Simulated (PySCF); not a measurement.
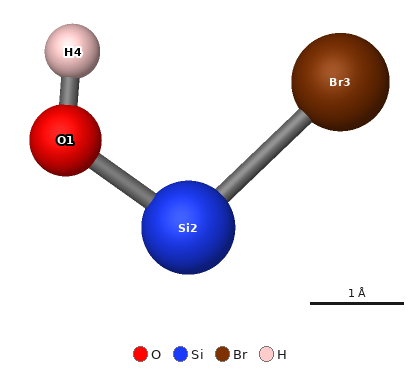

Figure 1. The structure (ball-and-stick view, seen on its broad side; atoms are numbered from 1 in the order of the input). Bond lengths as drawn: Br–Si 2.29 Å, H–O 0.96 Å and O–Si 1.64 Å.

**Single-point calculation, with input and output: SiHBrO**

SiHBrO, multiplicity 3, SMILES O[Si]Br, computed with r2SCAN/STO-3G, UKS (PySCF 2.14.0).

The geometry is that of the parent species in another charge or spin state. The geometry comes from this level: PBE0-D4/def2-TZVP.

The input (run.py)
```python
from pyscf import gto, dft

molecule = gto.M(
    atom='input.xyz',
    spin=2,
    max_memory=1860,
    charge=0,
    basis='sto-3g',
    verbose=4,
)

myscf = dft.UKS(molecule, xc='r2scan')
myscf.conv_tol = 1e-10
myscf.grids.level = 4
myscf.kernel()
if not myscf.converged:
    myscf = myscf.newton().run(myscf.mo_coeff, myscf.mo_occ)

e_tot = myscf.e_tot
print('Final energy', e_tot)
```

File input.xyz
```
4
BrHOSi
O     -0.885200     0.465100    -0.454500
Si    -0.590500    -0.799600     0.539800
Br     1.692600    -0.725200     0.691600
H     -0.161400     0.999400    -0.797200
```

Run on 1 thread of Arm Neoverse V1, 24 GiB of memory available, shared host.

Command:
```bash
OMP_NUM_THREADS=1 python run.py
```

Log
```
PySCF version 2.14.0

[INPUT] num. atoms = 4
[INPUT] num. electrons = 58
[INPUT] charge = 0
[INPUT] spin (= nelec alpha-beta = 2S) = 2
[INPUT] symmetry False subgroup None
[INPUT] Mole.unit = angstrom
[INPUT] Symbol           X                Y                Z      unit          X                Y                Z       unit  Magmom
[INPUT]  1 O     -0.885200000000   0.465100000000  -0.454500000000 AA   -1.672785565465   0.878911620535  -0.858880523615 Bohr   0.0
[INPUT]  2 Si    -0.590500000000  -0.799600000000   0.539800000000 AA   -1.115883276556  -1.511025009202   1.020074162040 Bohr   0.0
[INPUT]  3 Br     1.692600000000  -0.725200000000   0.691600000000 AA    3.198550438439  -1.370429385535   1.306934587749 Bohr   0.0
[INPUT]  4 H     -0.161400000000   0.999400000000  -0.797200000000 AA   -0.305001796505   1.888592288890  -1.506489666503 Bohr   0.0

nuclear repulsion = 211.840014237156
number of shells = 17
number of NR pGTOs = 99
number of NR cGTOs = 33
basis = sto-3g
ecp = {}

******** <class 'pyscf.dft.uks.UKS'> ********
method = UKS
initial guess = minao
damping factor = 0
level_shift factor = 0
DIIS = <class 'pyscf.scf.diis.CDIIS'>
diis_start_cycle = 1
diis_space = 8
diis_damp = 0
SCF conv_tol = 1e-10
SCF conv_tol_grad = None
SCF max_cycles = 50
direct_scf = True
direct_scf_tol = 1e-13
number electrons alpha = 30  beta = 28
XC library pyscf.dft.libxc version 7.0.0
    S. Lehtola, C. Steigemann, M. J.T. Oliveira, and M. A.L. Marques.,  SoftwareX 7, 1–5 (2018)
XC functionals = r2scan
    J. W. Furness, A. D. Kaplan, J. Ning, J. P. Perdew, and J. Sun.,  J. Phys. Chem. Lett. 11, 8208-8215 (2020)
    J. W. Furness, A. D. Kaplan, J. Ning, J. P. Perdew, and J. Sun.,  J. Phys. Chem. Lett. 11, 9248-9248 (2020)
    J. W. Furness, A. D. Kaplan, J. Ning, J. P. Perdew, and J. Sun.,  J. Phys. Chem. Lett. 11, 8208-8215 (2020)
    J. W. Furness, A. D. Kaplan, J. Ning, J. P. Perdew, and J. Sun.,  J. Phys. Chem. Lett. 11, 9248-9248 (2020)
radial grids:
    Treutler-Ahlrichs [JCP 102, 346 (1995); DOI:10.1063/1.469408] (M4) radial grids

becke partition: Becke, JCP 88, 2547 (1988); DOI:10.1063/1.454033
pruning grids: <function nwchem_prune>
grids dens level: 4
symmetrized grids: False
atomic radii adjust function: <function treutler_atomic_radii_adjust>
small_rho_cutoff = 0
Set gradient conv threshold to 1e-05
tot grids = 103072
init E= -2903.57908259562
  alpha nocc = 30  HOMO = -0.141600409308558  LUMO = -0.0485212716799827
  beta  nocc = 28  HOMO = -0.49594237144427  LUMO = -0.355078338915634

WARN: HOMO -0.141600409308558 >= LUMO -0.355078338915634

cycle= 1 E= -2906.69420347951  delta_E= -3.12  |g|= 0.396  |ddm|= 2.11
  alpha nocc = 30  HOMO = 0.0777035596162694  LUMO = 0.192621635456516
  beta  nocc = 28  HOMO = -0.0265443049256959  LUMO = -0.00944181345316797

WARN: HOMO 0.0777035596162694 >= LUMO -0.00944181345316797

cycle= 2 E= -2906.00854500452  delta_E= 0.686  |g|= 1.03  |ddm|= 2.33
  alpha nocc = 30  HOMO = 0.010197249756397  LUMO = 0.215329666904334
  beta  nocc = 28  HOMO = -0.0911646149068981  LUMO = -0.0647681617039235

WARN: HOMO 0.010197249756397 >= LUMO -0.0647681617039235

cycle= 3 E= -2906.8122059774  delta_E= -0.804  |g|= 0.168  |ddm|=    2
  alpha nocc = 30  HOMO = 0.0440986318406164  LUMO = 0.225076124806243
  beta  nocc = 28  HOMO = -0.111179474643111  LUMO = -0.0617466382379586

WARN: HOMO 0.0440986318406164 >= LUMO -0.0617466382379586

cycle= 4 E= -2906.84000245274  delta_E= -0.0278  |g|= 0.0752  |ddm|= 0.711
  alpha nocc = 30  HOMO = 0.021474110194088  LUMO = 0.210774980508829
  beta  nocc = 28  HOMO = -0.120372842877464  LUMO = -0.0766732014832314

WARN: HOMO 0.021474110194088 >= LUMO -0.0766732014832314

cycle= 5 E= -2906.84798414986  delta_E= -0.00798  |g|= 0.00656  |ddm|= 0.233
  alpha nocc = 30  HOMO = 0.0225898451243078  LUMO = 0.212359492281578
  beta  nocc = 28  HOMO = -0.120022247140668  LUMO = -0.0739508564034412

WARN: HOMO 0.0225898451243078 >= LUMO -0.0739508564034412

cycle= 6 E= -2906.84805339946  delta_E= -6.92e-05  |g|= 0.00267  |ddm|= 0.032
  alpha nocc = 30  HOMO = 0.0225696612555799  LUMO = 0.212374256821998
  beta  nocc = 28  HOMO = -0.119749168196235  LUMO = -0.0737763931143456

WARN: HOMO 0.0225696612555799 >= LUMO -0.0737763931143456

cycle= 7 E= -2906.8480612211  delta_E= -7.82e-06  |g|= 0.000501  |ddm|= 0.00668
  alpha nocc = 30  HOMO = 0.0226424934922023  LUMO = 0.212406276768313
  beta  nocc = 28  HOMO = -0.119627381244217  LUMO = -0.0737612228674466

WARN: HOMO 0.0226424934922023 >= LUMO -0.0737612228674466

cycle= 8 E= -2906.84806157216  delta_E= -3.51e-07  |g|= 7.81e-05  |ddm|= 0.002
  alpha nocc = 30  HOMO = 0.0226575617977504  LUMO = 0.212409805315026
  beta  nocc = 28  HOMO = -0.119634782456705  LUMO = -0.0737743625582569

WARN: HOMO 0.0226575617977504 >= LUMO -0.0737743625582569

cycle= 9 E= -2906.84806158172  delta_E= -9.56e-09  |g|= 1.26e-05  |ddm|= 0.000275
  alpha nocc = 30  HOMO = 0.0226582574378239  LUMO = 0.212410201859241
  beta  nocc = 28  HOMO = -0.119635541721997  LUMO = -0.0737767514029695

WARN: HOMO 0.0226582574378239 >= LUMO -0.0737767514029695

cycle= 10 E= -2906.84806158195  delta_E= -2.33e-10  |g|= 2.39e-06  |ddm|= 4.33e-05
  alpha nocc = 30  HOMO = 0.0226579268403042  LUMO = 0.212410604942063
  beta  nocc = 28  HOMO = -0.119635223232736  LUMO = -0.0737766262344569

WARN: HOMO 0.0226579268403042 >= LUMO -0.0737766262344569

cycle= 11 E= -2906.84806158195  delta_E= -2.73e-12  |g|= 8.92e-07  |ddm|= 1.01e-05
  alpha nocc = 30  HOMO = 0.0226577180136173  LUMO = 0.212410551305775
  beta  nocc = 28  HOMO = -0.119635778340932  LUMO = -0.0737765930071613
```

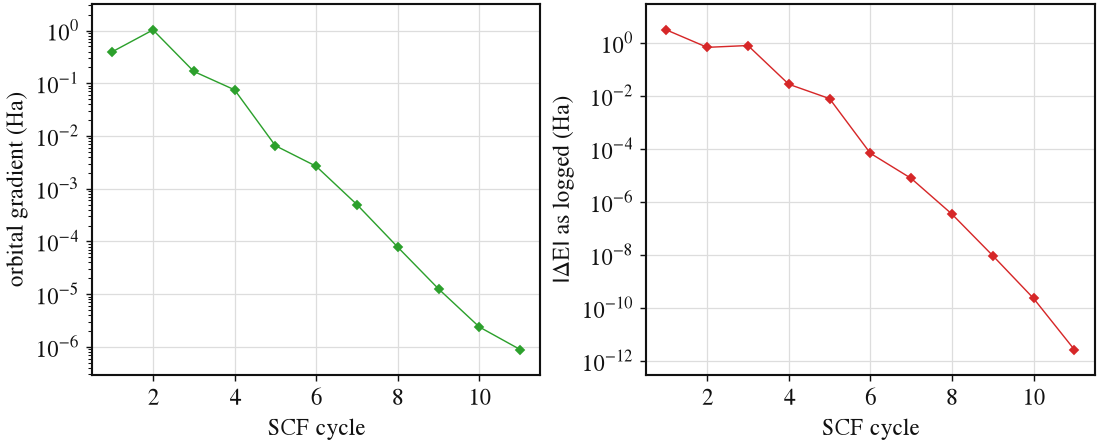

Figure 2. Convergence of the self-consistent field: orbital gradient and size of the energy change against the SCF cycle. The residual comes down, with one marked jump up, by a factor of about 2.5, at step 2.

```
WARN: HOMO 0.0226577180136173 >= LUMO -0.0737765930071613

Extra cycle  E= -2906.84806158196  delta_E= -4.55e-12  |g|= 1.36e-06  |ddm|= 4.1e-06
converged SCF energy = -2906.84806158196  <S^2> = 2.001685  2S+1 = 3.0011231
Final energy -2906.848061581956
```

Key numbers

```tsv
quantity	value
outcome	converged
total energy	−2906.848062 hartree
basis functions	33
⟨S²⟩	2.002
dipole moment	1.45 D
wall time	9 s
peak memory	0.24 GiB
```

Notes

Also noted for this run: the logged alpha LUMO, the gap or both are in doubt.
